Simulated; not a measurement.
## Energy of TiAl along a strain of the cell

System: TiAl (Pmm2, 2 atoms in the cell).
Method: DFT PBE, scalar-relativistic, plane waves, PAW, PAW set soft_1, no spin polarisation.

The 6 runs differ only in the geometry, by a strain of the cell at fixed fractional positions. Against run 3, the strain is εxx = η and εyy = η. The structure derives from an entry of the Crystallography Open Database.

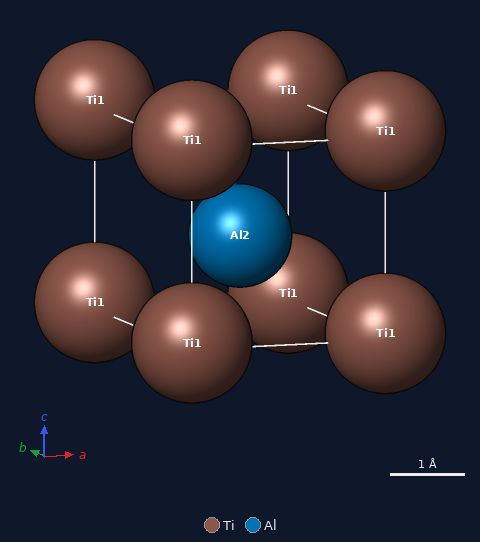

Figure 1. The structure of run 3 (spheres-only view of the cell of the calculation, set on other vectors, seen slightly off an axis; atoms are numbered from 1 in the order of the input).

**Input of run 3**
```yaml
crystal:
  lattice:
    - [2.7842555113, 0.0, 0.0]
    - [0.0, 2.7842555113, 0.0]
    - [0.0, 0.0, 4.0766621385]
  atoms:
    - { symbol: Ti, position: [0.0335595262, 0.0, 0.0] }
    - { symbol: Al, position: [0.4404632228, 0.5, 0.5] }
basis:
  ecutwfc: 520.0
kpoints:
  mp_grid: { grid: [16, 16, 12] }
hamiltonian:
  xc: pbe
  pseudopotentials: { kind: paw, paw: { folder: soft_1 } }
scf:
  occupations: { method: gaussian, width: 0.15 }
output:
  forces: true
  stress: true
  eigenvalues: true
```

Command:
```bash
dft run input.yaml --threads 1 --pin off --max-ram 2048MiB --backend cpu --events-out ev --progress --plain --runs-dir out
```

Lattice vectors (Å) and fractional positions of run 3:
```
   2.784256    0.000000    0.000000
   0.000000    2.784256    0.000000
   0.000000    0.000000    4.076662
Ti  0.033560  0.000000  0.000000
Al  0.440463  0.500000  0.500000
```

Run 2 differs from it as follows:
```diff
-    - [2.7842555113, 0.0, 0.0]
-    - [0.0, 2.7842555113, 0.0]
+    - [2.7464435889, 0.0, 0.0]
+    - [0.0, 2.7464435889, 0.0]
```

**Results, with one run withheld**

```csv
run,strain parameter η (%),"free energy per atom, from the lowest run given (meV)",pressure (GPa)
1,−2.7060,50.42,12.46
2,−1.3581,?,?
3,0.0000,6.69,4.86
4,1.3479,0.00,1.66
5,4.0539,12.75,−3.76
6,5.4018,30.61,−6.01
```

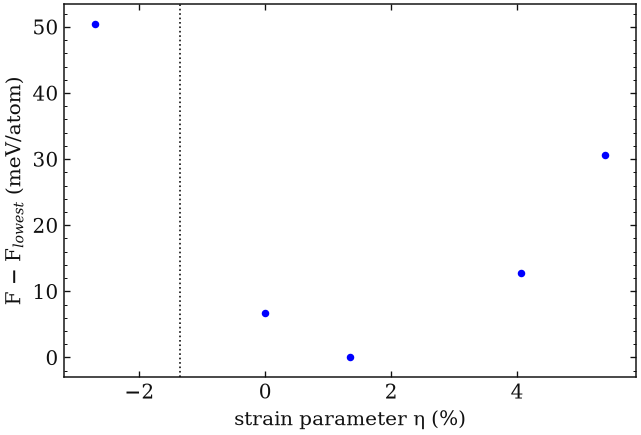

Figure 2. Free energy per atom of the runs given; the dotted line marks run 2.

Estimate the energy of run 2 from the others.

A cubic polynomial in the coordinate, fitted to the 5 runs given, misses them by at most 0.01 meV per atom. With x = η − 1.6195, it reads F = −0.25612 − 0.23152 x + 2.4221 x² − 0.053818 x³ (meV per atom). At run 2 it gives 23.33 meV per atom, and the run itself gives 23.29. The fit has its minimum at η = 1.6674 %.

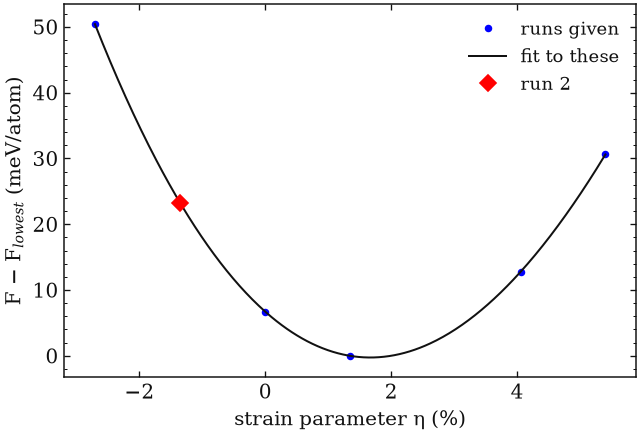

Figure 3. The fit and the withheld run.

**Output, shortened to warnings, some set-up lines, iterations and results (run 2)**
```
Basis set: ecut = 520 eV, 815 PW (Γ), exchange–correlation on 48×48×64 points (8 copies of the dense FFT grid, shifted against one another)
Symmetry: 4 space group operations
k-points: 567 of 3072 (time reversal used)
Initial density: superposition of atomic densities (chi_scale 0.1, normalization cell, long waves kept (reshape's long-wave potential 0.00 eV rms))
[...]
SCF iter   1: F=—  HF=-3038.020487 eV  |F-HF|=—  |Δ(HF+E_count)|=         —  Δρ=4.21e-2  dr2=5.46e-1  ethr=3.10e-3  ⟨swp⟩=4.8  Hψ=33912  notcnv=0
SCF iter   2: F=—  HF=-3037.887133 eV  |F-HF|=—  |Δ(HF+E_count)|=   1.33e-1  Δρ=2.30e-2  dr2=2.14e-1  ethr=3.10e-3  ⟨swp⟩=2.0  Hψ=13672  notcnv=0  defer=57
SCF iter   3: F=—  HF=-3037.802541 eV  |F-HF|=—  |Δ(HF+E_count)|=   8.46e-2  Δρ=3.64e-3  dr2=6.90e-3  ethr=1.43e-3  ⟨swp⟩=2.0  Hψ=11206  notcnv=0  defer=57
SCF iter   4: F=—  HF=-3037.800713 eV  |F-HF|=—  |Δ(HF+E_count)|=   1.83e-3  Δρ=9.49e-4  dr2=3.11e-4  ethr=4.60e-5  ⟨swp⟩=2.0  Hψ=11829  notcnv=0  defer=39
SCF iter   5: F=—  HF=-3037.800638 eV  |F-HF|=—  |Δ(HF+E_count)|=   7.46e-5  Δρ=1.70e-4  dr2=7.42e-6  ethr=2.08e-6  ⟨swp⟩=2.6  Hψ=8923  notcnv=0  defer=39
SCF iter   6: F=—  HF=-3037.800633 eV  |F-HF|=—  |Δ(HF+E_count)|=   4.68e-6  Δρ=2.77e-5  dr2=1.53e-7  ethr=4.95e-8  ⟨swp⟩=2.5  Hψ=9721  notcnv=0  defer=39
SCF iter   7: F=-3037.800634 eV  HF=-3037.800634 eV  |F-HF|=5.39e-9  |Δ(HF+E_count)|=   3.96e-8  Δρ=6.19e-6  dr2=8.72e-9  ethr=6.67e-10  ⟨swp⟩=5.1  Hψ=28502  notcnv=0
SCF 1 converged in 7 iterations: F = -3037.800634 eV  dr2 = 8.72e-9
SCF converged after 7 iterations
Free energy (F): -3037.800634 eV
Harris-Foulkes:  -3037.800634 eV  (|F-HF|=5.39e-9)
Internal energy: -3037.779859 eV  (E = F + TS)
E sigma→0 (E₀):  -3037.790246 eV
Entropy (-TS):   -0.020774 eV (-10.387 meV/atom)
Fermi energy:    11.623139 eV
--- Per-component energies (eV) ---
  E_band       = -154.198588
  E_kinetic    = 307.065571
  E_local      = -1121.682867  (includes V_loc(G=0)·N_el)
  E_nonlocal   = 72.130797
  E_hartree    = 471.561668
  E_xc         = -155.223201
  E_vxc        = -176.451882  (∫ρ·V_xc dr)
  E_paw        = -1512.496423  (= ΣΔE_a)
  E_vpaw       = -178.383448  (= ΣTr[D̂ρ^β])
  E_aug_tail   = -0.000025  (compensation charges beyond the density's cutoff)
  E_ewald      = -1099.135380
  E_smearing   = -0.020774  (= −TS)
  E_closure    = -0.000000  (closes the sum)
  Σ components = -3037.800634   (vs F -3037.800634, Δ=0.00e0)
--- Forces (eV/Å), atoms counted from 1 ---
  atom   1  Ti    -1.17520743     0.00000000     0.00000000
  atom   2  Al     1.17518635     0.00000000     0.00000000
  max |Σ_I F_I| component: 2.11e-5 eV/Å
--- Stress (GPa, compression-positive) ---
        7.548977       0.000000       0.000000
        0.000000       8.977820       0.000000
        0.000000       0.000000       8.858615
  P = ⅓ Tr σ = 8.4618 GPa (84.618 kbar)
```

Timing: 6 timed runs behind this (PBE single point; inputs of 2 atoms) took 12 to 13 s of wall time each (median 12 s), on one thread of Intel Xeon 6975P-C (Granite Rapids). The hosts were shared, and the program was a development build.
